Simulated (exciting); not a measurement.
# Li3BrO: the Br K edge from the Bethe–Salpeter equation, part 3 of 3

Aim: the Br K absorption edge of Li3BrO with the electron–hole interaction treated explicitly, and what each term of the kernel does.

exciting sodium; X-ray absorption, core-level Bethe-Salpeter equation, exchange and statically screened direct term, Tamm-Dancoff, all-electron LAPW+lo LDA.

So far. Step 5 (Independent particles): Maxima (height): 5.0 eV (0.84) and 12.6 eV (0.28). Against the singlet run the r.m.s. difference is 71 %. Moving the earlier curve by +3.3 eV leaves 18 %. The highest maximum lies at 5.0 eV (0.84), against 1.5 eV (1.00). Step 6 (Exchange alone): Maxima (height): 5.0 eV (0.84) and 12.6 eV (0.28). The spectrum is that of the independent-particle run within 1 %.

### Step 8. Local-field cutoff

Changed against the first singlet run: cutoff of the kernels (bohr⁻¹) from 3 to 2.

The input, input.xml:

```
<input>
  <title>Li3BrO</title>
  <structure speciespath="." autormt="false" epslat="1.0e-5">
    <crystal>
      <basevect>7.6647291601 0.0000000000 0.0000000000</basevect>
      <basevect>0.0000000000 7.6647291601 0.0000000000</basevect>
      <basevect>0.0000000000 0.0000000000 7.6647291601</basevect>
    </crystal>
    <species speciesfile="Br.xml" rmt="2.300">
      <atom coord="0.5000000000 0.5000000000 0.5000000000"/>
    </species>
    <species speciesfile="O.xml" rmt="1.813">
      <atom coord="0.0000000000 0.0000000000 0.0000000000"/>
    </species>
    <species speciesfile="Li.xml" rmt="1.904">
      <atom coord="0.0000000000 0.0000000000 0.5000000000"/>
      <atom coord="0.0000000000 0.5000000000 0.0000000000"/>
      <atom coord="0.5000000000 0.0000000000 0.0000000000"/>
    </species>
  </structure>
  <groundstate do="skip" xctype="LDA_PW" ngridk="4 4 4" rgkmax="7" gmaxvr="14" nempty="8" swidth="0.001" maxscl="100" epsengy="1e-5"/>
  <xs xstype="BSE" ngridk="4 4 4" ngridq="4 4 4" vkloff="0.097 0.273 0.493" rgkmax="7" nempty="29" gqmax="2" lmaxapwwf="5" lmaxemat="2" broad="0.04630" tevout="true">
    <energywindow intv="487.908 489.525" points="439"/>
    <screening screentype="full" nempty="50"/>
    <BSE xas="true" xasspecies="1" xasatom="1" xasedge="K" bsetype="singlet" nstlxas="1 25"/>
    <qpointset>
      <qpoint>0 0 0</qpoint>
    </qpointset>
    <plan>
      <doonly task="xsgeneigvec"/>
      <doonly task="screen"/>
      <doonly task="scrcoulint"/>
      <doonly task="exccoulint"/>
    </plan>
  </xs>
</input>
```

The input, input.xml for the last start (plan only):

```
  <plan>
    <doonly task="bse"/>
  </plan>
```

Launch:

```console
$ OMP_NUM_THREADS=1 mpirun -n 4 exciting
$ OMP_NUM_THREADS=4 exciting
```

Numbers of over 12 decimals in the logs are rounded to 6 here.

What it wrote:

```text
| EXCITING SODIUM started for task xsgeneigvec ( 301)                          =
One-shot GS runs for BSE calculations
One-shot GS runs for k+qmt/2 grids
Info(xsgeneigvec): Generating eigenvectors for Q-point      1
Info(xsgeneigvec): Generation of eigenvectors finished
| EXCITING SODIUM started for task screen ( 430)                               =
Info(screenlauncher): Calculating screening for unshifted q-grid.
Info(screenlauncher): Number of q points:      10
Info(screenlauncher): lowest (partially)  unoccupied state:     17
[...]
Info(setup_bse_block): Setting up RR part of hamiltonian
Info(setup_bse_block): Singlet spin state
Info(bse): Diagonalizing RR Hamiltonian (TDA)
Info(bse): Invoking Lapack routine ZHEEVR
      3200 eigen solutions found in the interval:
         i1=       1 i2=    3200
Info(bse): Writing excition energies and oscillator strengths to text file.
Info(makespectrum_dist): Making spectrum using formula for coupling with time reversed AR basis.
Info(makespectrum_dist): Using formalism for vanishing momentum transfer.
Info(writederived): Writing quantities derived from the macroscopic dielectric function.
Info(bselauncher): Spectrum finished for iqmt=  1
Info(bselauncher): All done for BSE type singlet
```

The job ended after 7.3 min (4 MPI ranks of Intel Xeon at 2.70GHz, shared host).

Wall time by task: xsgeneigvec 11 s, screen 63 s, scrcoulint 2.5 min, exccoulint 2.8 min, bse 42 s.

These settings are cheaper. Against the singlet run the r.m.s. difference is 2 %. The kernels miss the short-range part of the Coulomb interaction, its components above their cutoff.

```csv
E (eV),first run,this run
-8.0,0.03,0.03
-7.0,0.03,0.03
-6.0,0.04,0.04
-5.0,0.06,0.06
-4.0,0.08,0.08
-3.0,0.12,0.12
-2.0,0.19,0.19
-1.0,0.36,0.35
0.0,0.68,0.66
1.0,0.96,0.93
2.0,0.96,0.93
3.0,0.76,0.75
4.0,0.54,0.54
5.0,0.37,0.37
6.0,0.27,0.27
7.0,0.21,0.21
8.0,0.18,0.18
9.0,0.18,0.18
10.0,0.20,0.19
11.0,0.22,0.22
12.0,0.22,0.22
13.0,0.20,0.20
14.0,0.19,0.19
15.0,0.17,0.18
16.0,0.18,0.19
17.0,0.19,0.20
18.0,0.19,0.20
```

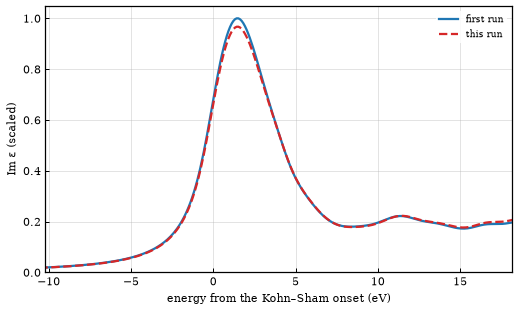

This run beside the first singlet run.

### Step 9. The levels of theory side by side

```csv
level,curve passes 0.15 (eV),highest maximum (eV),its height
IP,0.4,5.0,0.84
RPA,0.4,5.0,0.84
singlet,-2.4,1.5,1.00
```

```csv
E (eV),IP,RPA,singlet
-8.0,0.02,0.02,0.03
-7.0,0.02,0.02,0.03
-6.0,0.02,0.02,0.04
-5.0,0.03,0.03,0.06
-4.0,0.03,0.03,0.08
-3.0,0.04,0.04,0.12
-2.0,0.06,0.06,0.19
-1.0,0.08,0.08,0.36
0.0,0.13,0.13,0.68
1.0,0.21,0.21,0.96
2.0,0.34,0.34,0.96
3.0,0.51,0.51,0.76
4.0,0.70,0.70,0.54
5.0,0.84,0.84,0.37
6.0,0.69,0.69,0.27
7.0,0.51,0.51,0.21
8.0,0.37,0.37,0.18
9.0,0.28,0.28,0.18
10.0,0.25,0.25,0.20
11.0,0.25,0.25,0.22
12.0,0.28,0.28,0.22
13.0,0.28,0.28,0.20
14.0,0.25,0.25,0.19
15.0,0.23,0.23,0.17
16.0,0.21,0.21,0.18
17.0,0.23,0.23,0.19
18.0,0.25,0.25,0.19
```

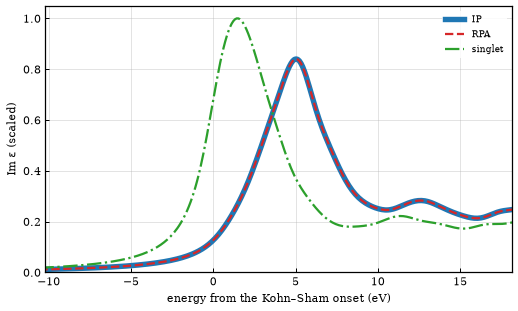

The spectrum at each level.

### Step 10. Summary of results

| Item | Value |
| --- | --- |
| absorber and edge | Br K, atom 1 |
| surroundings | 12 Li at 2.87 Å (cuboctahedral, site symmetry m-3m) |
| first bright state | -0.20 eV from the Kohn–Sham onset, on this mesh |
| highest maximum | 1.5 eV |
| cost of the BSE run | 20 min on 4 MPI ranks of Intel Xeon at 2.70GHz, shared host; the last task ran on as many threads |

Is a core exciton bound? Undecided on this mesh: the first bright state (over 5 % of the brightest) lies at -0.20 eV from the Kohn–Sham onset and at -0.58 eV from the lowest bare transition of its own mesh; weaker or dark states reach down to -1.43 eV. Changing the half width (eV) from 1.26 to 3.78 alters the spectrum by 41 % r.m.s. Exchange alone changes the independent-particle spectrum by 0.0 % r.m.s. Binding energies aren't converged on 64 k points, and fine structure above the first lines is partly noise of the mesh. The kernel cutoff is low for a compact core orbital, so the effect of exchange is a lower bound. The zero comes from the unshifted 4×4×4 ground-state mesh; it is exact only where the band minimum lies on that mesh. The Kohn–Sham onset, 13289 eV, is no photon energy: the scale needs a rigid shift. Bands and screening come from semilocal DFT, whose small gap overscreens. Vibrations and energy-dependent lifetimes are left out. The structure is a published determination, not relaxed.

[Banner, clock and machine lines of the logs are left out without a mark of their own.]

[Logs are printed without paths, hosts, clocks, repeated set-up lines and the standing remarks that a program may print on its own settings, such as how far it seeks lower states.]

[Hosts, paths, dates, database ids (printed as entryN), source tags and the programs' standing remarks are cut or masked in the printed files.]
